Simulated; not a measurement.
# Charge state +3 of V_O-Pb_Li in Li2O (Fm-3m)

How does the lattice of Li2O (Fm-3m) respond to V_O-Pb_Li at charge +3, and which states lie at the filling edge? The model is a cell of 81 host atoms with 1 site emptied and Pb put on another atom's site.

Calculated with an electronic-structure code; plane-wave PAW DFT, PBEsol; relaxation and single points of a defect supercell at fixed charge in a uniform background.

## Step 1: The starting structure

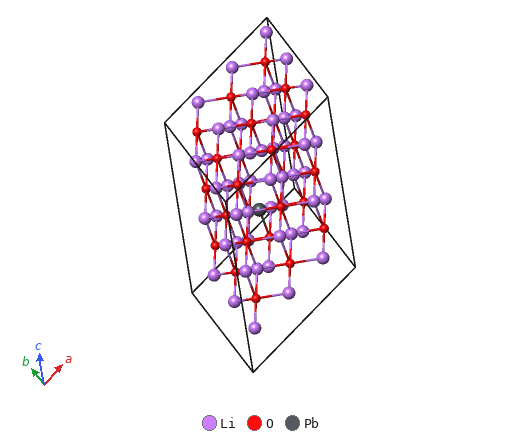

Start, viewed slightly off an axis; lithium purple, oxygen red, lead dark grey.

The cell holds 80 atoms: 53 Li, 26 O and 1 Pb. Cell: a = 9.712 Å, b = 9.712 Å, c = 9.712 Å, α = 60.0°, β = 60.0°, γ = 60.0°. It derives from Li2O (space group Fm-3m). Nearest the centre at fractional (0.625, 0.292, 0.625): Pb31 at 0.99 Å, Li62 at 1.90 Å, Li68 at 1.90 Å, Li44 at 1.90 Å, Li58 at 2.49 Å, O63 at 2.49 Å, Li40 at 2.49 Å, O45 at 2.49 Å. The cell carries charge +3.

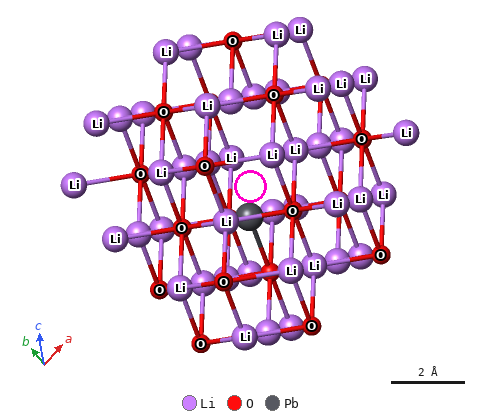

The atoms within 5 Å of the centre. A ring marks the centre wherever it is empty.

Known beforehand: the electronic dielectric constant, 2.94, and the static one, 7.44, from a response run on this crystal (DFPT, PBEsol) at that run's own cell.

The cell's shortest repeat is 9.7 Å.

Spin is on, and the cell's moment is fixed at 2 μB.

## Step 2: Relaxation, PBEsol

Random displacements of about 0.05 Å break the site symmetry at the start, so that the relaxation can reach a distorted minimum if there is one. Forces are taken at one point at (¼, ¼, ¼). The cell holds 3 electrons fewer than the neutral one, with a uniform background that keeps it neutral on the whole. The moment is locked at 2 μB to get this spin state; other moments, where tried, are runs of their own.

Contents of qp3_M2.relax/input.yaml:

```yaml
crystal:
  lattice:
    - [0.0, 6.86718926, 6.86718926]
    - [6.86718926, 0.0, 6.86718926]
    - [6.86718926, 6.86718926, 0.0]
  atoms:
    - { symbol: Li, position: [0.25, 0.25, 0.25] }
    - { symbol: Li, position: [0.08333333, 0.08333333, 0.08333333] }
    - { symbol: O, position: [0.0, 0.0, 0.0] }
    - { symbol: Li, position: [0.25, 0.25, 0.58333333] }
    - { symbol: Li, position: [0.08333333, 0.08333333, 0.41666667] }
    - { symbol: O, position: [0.0, 0.0, 0.33333333] }
    - { symbol: Li, position: [0.25, 0.25, 0.91666667] }
    - { symbol: Li, position: [0.08333333, 0.08333333, 0.75] }
    - { symbol: O, position: [0.0, 0.0, 0.66666667] }
    - { symbol: Li, position: [0.25, 0.58333333, 0.25] }
    - { symbol: Li, position: [0.08333333, 0.41666667, 0.08333333] }
    - { symbol: O, position: [0.0, 0.33333333, 0.0] }
    - { symbol: Li, position: [0.25, 0.58333333, 0.58333333] }
    - { symbol: Li, position: [0.08333333, 0.41666667, 0.41666667] }
    - { symbol: O, position: [0.0, 0.33333333, 0.33333333] }
    - { symbol: Li, position: [0.25, 0.58333333, 0.91666667] }
    - { symbol: Li, position: [0.08333333, 0.41666667, 0.75] }
    - { symbol: O, position: [0.0, 0.33333333, 0.66666667] }
    - { symbol: Li, position: [0.25, 0.91666667, 0.25] }
    - { symbol: Li, position: [0.08333333, 0.75, 0.08333333] }
    - { symbol: O, position: [0.0, 0.66666667, 0.0] }
    - { symbol: Li, position: [0.25, 0.91666667, 0.58333333] }
    - { symbol: Li, position: [0.08333333, 0.75, 0.41666667] }
    - { symbol: O, position: [0.0, 0.66666667, 0.33333333] }
    - { symbol: Li, position: [0.25, 0.91666667, 0.91666667] }
    - { symbol: Li, position: [0.08333333, 0.75, 0.75] }
    - { symbol: O, position: [0.0, 0.66666667, 0.66666667] }
    - { symbol: Li, position: [0.58333333, 0.25, 0.25] }
    - { symbol: Li, position: [0.41666667, 0.08333333, 0.08333333] }
    - { symbol: O, position: [0.33333333, 0.0, 0.0] }
    - { symbol: Pb, position: [0.58333333, 0.25, 0.58333333] }
    - { symbol: Li, position: [0.41666667, 0.08333333, 0.41666667] }
    - { symbol: O, position: [0.33333333, 0.0, 0.33333333] }
    - { symbol: Li, position: [0.58333333, 0.25, 0.91666667] }
    - { symbol: Li, position: [0.41666667, 0.08333333, 0.75] }
    - { symbol: O, position: [0.33333333, 0.0, 0.66666667] }
    - { symbol: Li, position: [0.58333333, 0.58333333, 0.25] }
    - { symbol: Li, position: [0.41666667, 0.41666667, 0.08333333] }
    - { symbol: O, position: [0.33333333, 0.33333333, 0.0] }
    - { symbol: Li, position: [0.58333333, 0.58333333, 0.58333333] }
    - { symbol: Li, position: [0.41666667, 0.41666667, 0.41666667] }
    - { symbol: O, position: [0.33333333, 0.33333333, 0.33333333] }
    - { symbol: Li, position: [0.58333333, 0.58333333, 0.91666667] }
    - { symbol: Li, position: [0.41666667, 0.41666667, 0.75] }
    - { symbol: O, position: [0.33333333, 0.33333333, 0.66666667] }
    - { symbol: Li, position: [0.58333333, 0.91666667, 0.25] }
    - { symbol: Li, position: [0.41666667, 0.75, 0.08333333] }
    - { symbol: O, position: [0.33333333, 0.66666667, 0.0] }
    - { symbol: Li, position: [0.58333333, 0.91666667, 0.58333333] }
    - { symbol: Li, position: [0.41666667, 0.75, 0.41666667] }
    - { symbol: O, position: [0.33333333, 0.66666667, 0.33333333] }
    - { symbol: Li, position: [0.58333333, 0.91666667, 0.91666667] }
    - { symbol: Li, position: [0.41666667, 0.75, 0.75] }
    - { symbol: O, position: [0.33333333, 0.66666667, 0.66666667] }
    - { symbol: Li, position: [0.91666667, 0.25, 0.25] }
    - { symbol: Li, position: [0.75, 0.08333333, 0.08333333] }
    - { symbol: O, position: [0.66666667, 0.0, 0.0] }
    - { symbol: Li, position: [0.91666667, 0.25, 0.58333333] }
    - { symbol: Li, position: [0.75, 0.08333333, 0.41666667] }
    - { symbol: O, position: [0.66666667, 0.0, 0.33333333] }
    - { symbol: Li, position: [0.91666667, 0.25, 0.91666667] }
    - { symbol: Li, position: [0.75, 0.08333333, 0.75] }
    - { symbol: O, position: [0.66666667, 0.0, 0.66666667] }
    - { symbol: Li, position: [0.91666667, 0.58333333, 0.25] }
    - { symbol: Li, position: [0.75, 0.41666667, 0.08333333] }
    - { symbol: O, position: [0.66666667, 0.33333333, 0.0] }
    - { symbol: Li, position: [0.91666667, 0.58333333, 0.58333333] }
    - { symbol: Li, position: [0.75, 0.41666667, 0.41666667] }
    - { symbol: O, position: [0.66666667, 0.33333333, 0.33333333] }
    - { symbol: Li, position: [0.91666667, 0.58333333, 0.91666667] }
    - { symbol: Li, position: [0.75, 0.41666667, 0.75] }
    - { symbol: Li, position: [0.91666667, 0.91666667, 0.25] }
    - { symbol: Li, position: [0.75, 0.75, 0.08333333] }
    - { symbol: O, position: [0.66666667, 0.66666667, 0.0] }
    - { symbol: Li, position: [0.91666667, 0.91666667, 0.58333333] }
    - { symbol: Li, position: [0.75, 0.75, 0.41666667] }
    - { symbol: O, position: [0.66666667, 0.66666667, 0.33333333] }
    - { symbol: Li, position: [0.91666667, 0.91666667, 0.91666667] }
    - { symbol: Li, position: [0.75, 0.75, 0.75] }
    - { symbol: O, position: [0.66666667, 0.66666667, 0.66666667] }
  host:
    repeats: [3, 3, 3]
    atoms:
      - { symbol: Li, position: [0.75, 0.75, 0.75] }
      - { symbol: Li, position: [0.25, 0.25, 0.25] }
      - { symbol: O, position: [0.0, 0.0, 0.0] }
total_charge: 3
basis:
  ecutwfc: 420
  xc_grid: 2
hamiltonian:
  xc: pbesol
  pseudopotentials: { kind: paw, paw: { folder: soft_1 }, xc_functional: pbe }
kpoints:
  mp_grid: { grid: [1, 1, 1], shift: [0.25, 0.25, 0.25] }
magnetization:
  spin_polarized: true
  initial_magnetization: 2
  spin_locking: { lock_magnetization: hard }
scf:
  occupations: { method: fixed }
  max_iter: 60
output:
  forces: true
  charged_corrections:
    epsilon: 2.94
    static_epsilon: 7.44
    defect_position: [0.625, 0.291667, 0.625]
relax:
  f_tol: 0.02
  max_steps: 80
  random_displacement: { amplitude: 0.05, seed: 6912 }
checkpoint:
  write: "../qp3_M2.relax.run"
  compress: false
  write_wavefunctions: true
  write_every: 100000
```

Command:

```
$ dft run input.yaml --threads 4 --pin off --max-ram 7536MiB --backend cpu --events-out ev --progress --plain --runs-dir out
```

Numbers of over 12 decimals in the logs are rounded to 6 here.

What it wrote:

```text
[... repeated set-up lines and file paths are left out, and long positions are rounded to six places ...]
Engine: dft, aarch64-unknown-linux-gnu
Pseudopotentials: kind: paw
Pseudopotential: Li, paw, valence charge 3, recommended cutoff 420 eV (normal), soft_1/Li.paw
Pseudopotential: O, paw, valence charge 6, recommended cutoff 420 eV (normal), soft_1/O.paw
Pseudopotential: Pb, paw, valence charge 14, recommended cutoff 420 eV (normal), soft_1/Pb.paw
Functional definition: PBEsol
  exchange = pbesol_x
  correlation = pbesol_c
Crystal: 80 atoms, lattice volume = 647.690 Å³
Basis set: ecut = 420 eV, 12627 PW (Γ), exchange–correlation on 144×144×144 points (8 copies of the dense FFT grid, shifted against one another)
Bands: 244, of which v1, the nominal top of the filled ones, is band 163 counted from 1 (162 counted from 0)
Symmetry: 1 space group operations
k-points: 1
Non-local potential: Li, projectors of the file, l = 0: 3, l = 1: 2, l = 2: 1
Non-local potential: O, projectors of the file, l = 0: 2, l = 1: 2, l = 2: 1
Non-local potential: Pb, projectors of the file, l = 0: 2, l = 1: 2, l = 2: 2, l = 3: 1
PAW form: soft (Blöchl's): semilocal exchange-correlation on the pseudo side does not see the compensation charge
PAW frozen core: O, regenerated for the run's functional, and the local potential with it (the file was generated under x = pbe(κ = 0.804, μ = 0.219515), c = pbe(β = 0.066725))
PAW frozen core: Pb, regenerated for the run's functional, and the local potential with it (the file was generated under x = pbe(κ = 0.804, μ = 0.219515), c = pbe(β = 0.066725))
PAW one-centre angular grid: Li, 110 points (default); XC on 64 Gauss nodes
PAW one-centre angular grid: O, 110 points (default); XC on 64 Gauss nodes
PAW one-centre angular grid: Pb, 590 points (default); XC on 64 Gauss nodes
Initial density: superposition of atomic densities (chi_scale 0.1, normalization cell, long waves kept (reshape's long-wave potential 0.16 eV rms))
Starting moments: Σ|m| = 2 μB on 80 of 80 sites
Initial wavefunctions: pseudopotential atomic-orbital guess
Functional: x = pbesol(κ = 0.804, μ = 0.123457), c = pbesol(β = 0.046)
SCF iter   1: F=—  HF=-37182.501730 eV  |F-HF|=—  |Δ(HF+E_count)|=         —  Δρ=3.20e-2 (↑2.48e-2 ↓3.20e-2)  dr2=1.98e1  dr2_m=2.81e-1  M=2.000 μB ∫|m|=2.031 μB  β_m=0.30  ethr=3.10e-3  ⟨swp⟩=5.0  Hψ=1504  notcnv=0  defer=154
preconditioner: auto → Resta (q_TF=auto, 2.433 Å⁻¹)  ε∞=2.9  [insulator: Δε(μ)=0.079 eV  Ē_g=15.873 eV  n_scr=168 (ndim 8)  ℏωp=21.6 eV  f_vac=0.000  ε∞_Penn≈2.9]
spin=Collinear: Resta preconditioning applied to the charge; magnetization (m = ρ↑ − ρ↓) channel mixes plain (no charge-response kernel on spin).
SCF iter   2: F=—  HF=-37181.613108 eV  |F-HF|=—  |Δ(HF+E_count)|=   8.89e-1  Δρ=2.36e-2 (↑1.87e-2 ↓2.36e-2)  dr2=8.30e0  dr2_m=1.43e-1  M=2.000 μB ∫|m|=2.048 μB  β_m=0.51  ethr=3.10e-3  ⟨swp⟩=3.0  Hψ=514  notcnv=0  defer=157
SCF iter   3: F=—  HF=-37182.906308 eV  |F-HF|=—  |Δ(HF+E_count)|=    1.29e0  Δρ=1.70e-2 (↑1.05e-2 ↓1.70e-2)  dr2=4.58e0  dr2_m=1.53e-1  M=2.000 μB ∫|m|=2.136 μB  β_m=0.51  ethr=2.55e-3  ⟨swp⟩=2.0  Hψ=729  notcnv=0  defer=157
SCF iter   4: F=—  HF=-37182.820318 eV  |F-HF|=—  |Δ(HF+E_count)|=   8.60e-2  Δρ=9.21e-3 (↑4.94e-3 ↓9.21e-3)  dr2=1.41e0  dr2_m=5.02e-2  M=2.000 μB ∫|m|=2.176 μB  β_m=0.45  ethr=1.40e-3  ⟨swp⟩=2.5  Hψ=609  notcnv=0  defer=158
SCF iter   5: F=—  HF=-37182.670189 eV  |F-HF|=—  |Δ(HF+E_count)|=   1.50e-1  Δρ=6.82e-3 (↑1.75e-3 ↓6.82e-3)  dr2=4.45e-1  dr2_m=6.27e-2  M=2.000 μB ∫|m|=2.195 μB  β_m=0.47  ethr=4.33e-4  ⟨swp⟩=3.0  Hψ=524  notcnv=0  defer=158
SCF iter   6: F=—  HF=-37182.664349 eV  |F-HF|=—  |Δ(HF+E_count)|=   5.84e-3  Δρ=6.62e-3 (↑1.35e-3 ↓6.62e-3)  dr2=3.13e-1  dr2_m=5.83e-2  M=2.000 μB ∫|m|=2.198 μB  β_m=0.44  ethr=1.36e-4  ⟨swp⟩=2.5  Hψ=406  notcnv=0  defer=158
SCF iter   7: F=—  HF=-37182.655932 eV  |F-HF|=—  |Δ(HF+E_count)|=   8.42e-3  Δρ=3.71e-3 (↑9.26e-4 ↓3.71e-3)  dr2=8.72e-2  dr2_m=1.88e-2  M=2.000 μB ∫|m|=2.192 μB  β_m=0.44  ethr=9.59e-5  ⟨swp⟩=2.0  Hψ=344  notcnv=0  defer=158
SCF iter   8: F=—  HF=-37182.657051 eV  |F-HF|=—  |Δ(HF+E_count)|=   1.12e-3  Δρ=3.42e-3 (↑6.59e-4 ↓3.42e-3)  dr2=7.15e-2  dr2_m=1.64e-2  M=2.000 μB ∫|m|=2.191 μB  β_m=0.50  ethr=2.67e-5  ⟨swp⟩=3.0  Hψ=479  notcnv=0  defer=158
SCF iter   9: F=—  HF=-37182.660914 eV  |F-HF|=—  |Δ(HF+E_count)|=   3.86e-3  Δρ=3.19e-3 (↑3.54e-4 ↓3.19e-3)  dr2=5.90e-2  dr2_m=1.40e-2  M=2.000 μB ∫|m|=2.189 μB  β_m=0.40  ethr=2.19e-5  ⟨swp⟩=3.0  Hψ=531  notcnv=0  defer=158
SCF iter  10: F=—  HF=-37182.658130 eV  |F-HF|=—  |Δ(HF+E_count)|=   2.78e-3  Δρ=2.11e-3 (↑2.40e-4 ↓2.11e-3)  dr2=1.80e-2  dr2_m=6.70e-3  M=2.000 μB ∫|m|=2.188 μB  β_m=0.40  ethr=1.81e-5  ⟨swp⟩=1.5  Hψ=422  notcnv=0  defer=158
SCF iter  11: F=—  HF=-37182.658435 eV  |F-HF|=—  |Δ(HF+E_count)|=   3.05e-4  Δρ=5.82e-3 (↑1.97e-4 ↓5.82e-3)  dr2=1.38e-1  dr2_m=4.90e-2  M=2.000 μB ∫|m|=2.190 μB  β_m=0.36  ethr=5.53e-6  ⟨swp⟩=2.5  Hψ=439  notcnv=0  defer=158  recentre
SCF iter  12: F=—  HF=-37182.658422 eV  |F-HF|=—  |Δ(HF+E_count)|=   1.27e-5  Δρ=1.89e-3 (↑1.76e-4 ↓1.89e-3)  dr2=1.41e-2  dr2_m=5.47e-3  M=2.000 μB ∫|m|=2.185 μB  β_m=0.32  ethr=5.53e-6  ⟨swp⟩=1.5  Hψ=351  notcnv=0  defer=158
[...]
relax step   5: F+E_penalty+E_count = -37187.25205544 eV  Δ(F+E_penalty+E_count) = -7.756e-2 eV  max|allowed force component| = 1.489e-1 eV/Å  Δτ_max = 0.1053 Å  (14 SCF iters, dr2 threshold 4.43e-5 eV, accepted)
relax step   6: F+E_penalty+E_count = -37187.28111840 eV  Δ(F+E_penalty+E_count) = -2.906e-2 eV  max|allowed force component| = 3.407e-2 eV/Å  Δτ_max = 0.0346 Å  (11 SCF iters, dr2 threshold 1.39e-6 eV, accepted)
relax step   7: F+E_penalty+E_count = -37187.28132469 eV  Δ(F+E_penalty+E_count) = -2.063e-4 eV  max|allowed force component| = 2.670e-2 eV/Å  Δτ_max = 0.0182 Å  (11 SCF iters, accepted)
relax step   8: F+E_penalty+E_count = -37187.28156843 eV  Δ(F+E_penalty+E_count) = -2.437e-4 eV  max|allowed force component| = 1.214e-2 eV/Å  Δτ_max = 0.0081 Å  (10 SCF iters, accepted)
relax step   9: F+E_penalty+E_count = -37187.28187255 eV  Δ(F+E_penalty+E_count) = -3.041e-4 eV  max|allowed force component| = 2.885e-3 eV/Å  Δτ_max = 0.0034 Å  (9 SCF iters, accepted)
[...]
relax step  10: F+E_penalty+E_count = -37187.28187852 eV  Δ(F+E_penalty+E_count) = -5.970e-6 eV  max|allowed force component| = 1.759e-3 eV/Å  Δτ_max = 0.0004 Å  (7 SCF iters, accepted)
NSCF: frozen V_eff on 1 k-points
the band table was solved once a step of the walk had ended and its energy, with any forces and stress, was formed, with the checks that follow a solve (2408 applications of the Hamiltonian). They found nothing against the state; [...]
SCF converged after 7 iterations
Stability checked in part: among states of this total moment the steps that led to this state did not find it unstable. No probe was made; neither looks for a lower state of another moment (fixed_total_moment; see scf.lower_state_search)
Magnetization: 2.0000 μB (164.0000 up, 162.0000 down)
Absolute magnetization: 2.1357 μB (∫|ρ↑−ρ↓|, with the PAW one-centre terms)
Spin contamination: 0.0032 ħ² per cell (⟨S²⟩ above its minimum at these occupations)
Per-site moments (μB) at R_I (Å): [(3.141062505207041e-6, 0.812045), (-0.000209498, 0.797710), (0.053981, 0.778412), [... 77 left out ...]
Free energy (F): -37187.281879 eV
Harris-Foulkes:  -37187.281879 eV  (|F-HF|=4.51e-10)
Internal energy: -37187.281879 eV  (E = F + TS)
E sigma→0 (E₀):  -37187.281879 eV
Fermi energy:    4.739954 (↑ 6.178152, ↓ 3.280859) eV
--- Per-component energies (eV) ---
  E_band       = -4504.418438
  E_kinetic    = 5614.790881
  E_local      = -16133.167517  (includes V_loc(G=0)·N_el)
  E_nonlocal   = 661.595751
  E_hartree    = 5388.790931
  E_xc         = -2545.025049
  E_vxc        = -3151.517342  (∫ρ·V_xc dr)
  E_paw        = -15525.802422  (= ΣΔE_a)
  E_vpaw       = -2273.737514  (= ΣTr[D̂ρ^β])
  E_aug_tail   = 0.035261  (compensation charges beyond the density's cutoff)
  E_ewald      = -14649.479370
  E_core_change = 0.979656  (= ΣΔE_core)
  E_smearing   = -0.000000  (= −TS)
  E_closure    = 0.000000  (closes the sum)
  E_deformation_potential = 54.337873  (in the stress; not in F)
  Σ components = -37187.281879   (vs F -37187.281879, Δ=0.00e0)
--- Forces (eV/Å), atoms counted from 1 ---
  atom   1  Li    -0.00003400    -0.00056744     0.00016882
  atom   2  Li     0.00041203     0.00005544     0.00000248
  [... 28 atoms left out ...]
  atom  31  Pb     0.00078145     0.00091434     0.00147432
  [... 2 atoms left out ...]
  atom  34  Li    -0.00004235    -0.00004010    -0.00011850
  [... 5 atoms left out ...]
  atom  40  Li    -0.00029407     0.00000515    -0.00024868
  [... 3 atoms left out ...]
  atom  44  Li    -0.00031353     0.00064007    -0.00018754
  atom  45  O      0.00051828    -0.00062784    -0.00111353
  [... 12 atoms left out ...]
  atom  58  Li    -0.00003889    -0.00029724    -0.00024272
  [... 3 atoms left out ...]
  atom  62  Li     0.00060081    -0.00030287    -0.00023936
  atom  63  O     -0.00014291     0.00024027    -0.00071555
  [... 4 atoms left out ...]
  atom  68  Li    -0.00059135    -0.00060668    -0.00064394
  atom  69  O      0.00004949     0.00000254    -0.00066315
  [... 11 atoms left out ...]
  max |Σ_I F_I| component: 1.52e-5 eV/Å
--- Charged-cell corrections in eV (Makov–Payne, q = +3.000 e, ε = 7.440) ---
  F (periodic)     = -37187.281879  (uncorrected; the corrections below are reported, never added to it)
  E_corr1          = +2.907426  (monopole, q²α_M/2εL)
  F Makov-Payne    = -37184.374453  (F + E_corr1; no measured alignment; for a localised charge, not one spread in a band: unchecked)
  no potential alignment in this run, which stands beside a crystal: run the host's input off dft write-host-input, and read the two finished runs by dft place-levels (neither reads a slab, a wire or a sheet, whose cell leaves a vacuum)
--- Band table (eV) ---
  k-point 0 ↑: bands = ["-38.9403", "-38.9326", "-38.9215", "-38.9188", [... 236 left out ...] "16.4945", "16.6046", "16.6092", "16.6813"]
  k-point 0 ↓: bands = ["-38.9364", "-38.9286", "-38.9175", "-38.9160", [... 236 left out ...] "16.5338", "16.6518", "16.6519", "16.7303"]
--- Relaxed structure (10 steps of the walk, 10 accepted, 0 SCFs on fresh bases) ---
  F+E_penalty+E_count = -37187.28187852 eV   max|allowed force component| = 1.759e-3 eV/Å
  atoms:
    - { symbol: Li, position: [0.251252, 0.248688, 0.250851] }
    - { symbol: Li, position: [0.083895, 0.078556, 0.083186] }
    [... 28 atoms left out ...]
    - { symbol: Pb, position: [0.599769, 0.266762, 0.599516] }
    [... 2 atoms left out ...]
    - { symbol: Li, position: [0.576697, 0.243704, 0.933458] }
    [... 5 atoms left out ...]
    - { symbol: Li, position: [0.577029, 0.600716, 0.576293] }
    [... 3 atoms left out ...]
    - { symbol: Li, position: [0.351810, 0.445735, 0.778928] }
    - { symbol: O, position: [0.314123, 0.343312, 0.675985] }
    [... 12 atoms left out ...]
    - { symbol: Li, position: [0.933707, 0.244036, 0.576292] }
    [... 3 atoms left out ...]
    - { symbol: Li, position: [0.778728, 0.018800, 0.778927] }
    - { symbol: O, position: [0.676306, -0.018901, 0.675998] }
    [... 4 atoms left out ...]
    - { symbol: Li, position: [0.779231, 0.446237, 0.351732] }
    - { symbol: O, position: [0.676290, 0.343303, 0.314109] }
    [... 11 atoms left out ...]
```

Elapsed: 3.5 min, on 4 threads of Arm Neoverse V2, shared host; peak memory 2.1 GiB; 14 min of CPU time.

(Continued in part 2 of 2.)

[Logs are printed without paths, hosts, clocks, repeated set-up lines and the standing remarks that a program may print on its own settings, such as how far it seeks lower states.]

[Hosts, paths, dates, database ids (printed as entryN), source tags and the programs' standing remarks are cut or masked in the printed files.]

[A defect's name tells the site on which it was built; relaxed atoms can leave that site.]

[For some hosts the program warned that the k-mesh of the response run may be too coarse for force constants and the static dielectric constant; such warnings are not shown here.]
